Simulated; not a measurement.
# Cl3HSeSi: reading failed and doubtful runs

3 inputs were typed for Cl3HSeSi. Each is run as it stands; the log then has to tell whether the result can be used.

Method: the settings change from run to run; program: unnamed code, Gaussian basis.

## (1) The geometry

The geometry comes from an earlier relaxation with PBE0-D4 in a triple-zeta def2 set; it is a stationary point.

SMILES `Cl[Si](Cl)(Cl)[SeH]`, 6 atoms, charge 0, spin multiplicity 1.

Atoms are counted from 1 here; the program's logs count them from 0.

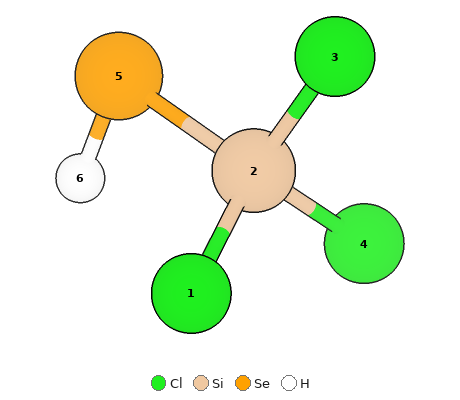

The geometry (chlorine green, silicon light orange, selenium orange, hydrogen white); atoms are numbered from 1 in the order of the file.

Coordinates:

```xyz
6
charge 0, multiplicity 1
Cl   -0.79174   -0.97065    1.72168
Si    0.20572   -0.42752    0.03474
Cl    2.11185   -1.12252    0.12556
Cl   -0.75366   -1.29490   -1.53466
Se    0.36666    1.80458   -0.18486
H    -1.09682    1.94701   -0.20865
```

## (2) Try 1

Input file in.yaml:

```yaml
crystal:
  periodic: [false, false, false]
  atoms:
    - {symbol: Cl, position_ang: [-0.887288, -0.802990, 1.728793]}
    - {symbol: Si, position_ang: [0.100840, -0.321032, -0.165262]}
    - {symbol: Cl, position_ang: [2.433342, -1.074338, 0.025200]}
    - {symbol: Cl, position_ang: [-0.782084, -1.368097, -1.426710]}
    - {symbol: Se, position_ang: [0.398626, 1.498181, -0.269028]}
    - {symbol: H, position_ang: [-1.051090, 1.904916, -0.415508]}
basis:
  gaussian: {orbitals: cc-pVTZ-DK}
hamiltonian: {xc: {name: HF}}
correlation: {active_space: {window: {electrons: 6, orbitals: 2}}}
```

The run is started by

```sh
> dft run in.yaml --threads 4 --pin off --events-out ev --progress --plain --max-ram 10444MiB
```

What it wrote:

```text
Functional definition: HF
  name "HF"
  cite "Fock, Z. Phys. 61, 126 (1930) doi:10.1007/BF01340294"
  parent pbe
  exchange = exact_x
  correlation = 0
1168 factors; integrals over basis functions are off by at most 8.3e-4 eV
mean field evaluation 1: about -111593.0017 eV, gradient 2.5e1 eV
mean field evaluation 2: about -111593.3711 eV, gradient 2.6e1 eV
mean field evaluation 4: about -111595.7223 eV, gradient 2.9e0 eV
mean field evaluation 8: about -111595.7822 eV, gradient 2.7e-1 eV
mean field evaluation 16: about -111595.7827 eV, gradient 2.0e-6 eV
mean field -111595.78269415 eV, -4101.0693716716 hartree, gradient 2.0e-6 eV, S^2 0.000000; 0 other end points of the search recorded, 0 dependent functions left out
reference -111595.78269415 eV, -4101.0693716716 hartree; 50, 50 occupied and 143, 143 virtual orbitals, 1168 factors
Error: 6 electrons in 2 orbitals form no window around the highest filled level of the reference
```

It took 2.2 s on 4 threads of Intel Xeon at 2.80GHz, shared host; peak memory 0.5 GiB.

Diagnosis: The run stopped with an error. The active space doesn't fit the electrons. Its coordinates are also moved off the relaxed structure. To mend it, choose a window whose electrons and orbitals fit the reference.

## (3) Try 2

Input file in.yaml:

```yaml
crystal:
  periodic: [false, false, false]
  atoms:
    - {symbol: Cl, position_ang: [-0.797003, -0.994889, 1.715337]}
    - {symbol: Si, position_ang: [0.194752, -0.431758, 0.031517]}
    - {symbol: Cl, position_ang: [2.137184, -1.123447, 0.119086]}
    - {symbol: Cl, position_ang: [-0.750663, -1.276318, -1.530125]}
    - {symbol: Se, position_ang: [0.383967, 1.798238, -0.157499]}
    - {symbol: H, position_ang: [-1.111950, 1.926162, -0.202142]}
basis:
  gaussian: {orbitals: cc-pVDZ}
total_charge: -1
magnetization: {spin_polarized: true, initial_magnetization: 2}
hamiltonian: {xc: {name: r2SCAN0}, dispersion: d4}
```

Same command.

What it wrote:

```text
Error: a molecule whose nuclei and cores have a total charge of 100 cannot have a net charge of -1 together with 2 unpaired electrons
```

It took 0.05 s on 4 threads of Intel Xeon at 2.80GHz, shared host.

What is wrong: The program refused the input. The number of unpaired electrons doesn't fit the electron count. Its coordinates are also moved off the relaxed structure. Fix: make charge and initial_magnetization agree: an even electron count takes an even number of unpaired electrons.

## (4) Try 3

Input file in.yaml:

```yaml
crystal:
  periodic: [false, false, false]
  atoms:
    - {symbol: Cl, position_ang: [-0.475046, -0.582391, 1.033008]}
    - {symbol: Si, position_ang: [0.123431, -0.256511, 0.024315]}
    - {symbol: Cl, position_ang: [1.478292, -0.673510, 0.075337]}
    - {symbol: Cl, position_ang: [-0.527563, -0.906429, -1.074266]}
    - {symbol: Se, position_ang: [0.256663, 1.263203, -0.110915]}
    - {symbol: H, position_ang: [-0.767774, 1.168206, -0.125192]}
basis:
  gaussian: {orbitals: def2-mTZVPP, final_grid: {core_spheres: 5, valence_spheres: 4, degree: 11}}
hamiltonian: {xc: {name: HF}}
```

Same command.

What it wrote:

```text
Functional definition: HF
  name "HF"
  cite "Fock, Z. Phys. 61, 126 (1930) doi:10.1007/BF01340294"
  parent pbe
  exchange = exact_x
  correlation = 0
1347 factors; integrals over basis functions are off by at most 9.5e-4 eV
mean field evaluation 1: about -110616.3872 eV, gradient 3.1e1 eV
mean field evaluation 2: about -110616.5271 eV, gradient 3.0e1 eV
mean field evaluation 4: about -110618.2883 eV, gradient 4.3e0 eV
mean field evaluation 8: about -110618.3326 eV, gradient 2.0e-1 eV
mean field -110618.33290990 eV, -4065.1487546399 hartree, gradient 9.7e-6 eV, S^2 0.000000; 0 other end points of the search recorded, 0 dependent functions left out
reference -110618.33290990 eV, -4065.1487546399 hartree; 50, 50 occupied and 99, 99 virtual orbitals, 1347 factors
Total energy: -110618.33290990 eV, -4065.1487546399 hartree
```

Run time: 1.3 s. Hardware: 4 threads of Intel Xeon at 2.80GHz, shared host; peak memory 0.41 GiB.

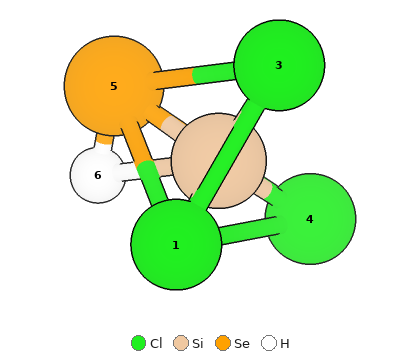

The geometry of this input.

**Diagnosis.** The run converged, but a converged run isn't a right one. The geometry is squeezed well below its size. The shortest distance is 1.03 Å (Se5–H6), against 1.47 Å in the relaxed molecule. Its energy is no property of the relaxed molecule. To mend it, use the relaxed coordinates.

## (5) Summary

```csv
try,level,ended,cause,time
1,HF/cc-pVTZ-DK,stopped by an error,the active space doesn't fit the electrons,2.2 s
2,r2SCAN0/cc-pVDZ,refused,the number of unpaired electrons doesn't fit the electron count,0.05 s
3,HF/def2-mTZVPP,converged,the geometry is squeezed well below its size,1.3 s
```

**Reading.** 1 stopped by an error, 1 refused, 1 converged. A refusal costs next to no computing time. The dangerous case is the input that converges on a wrong geometry, charge, spin, basis or grid: often only a look at the input shows it.
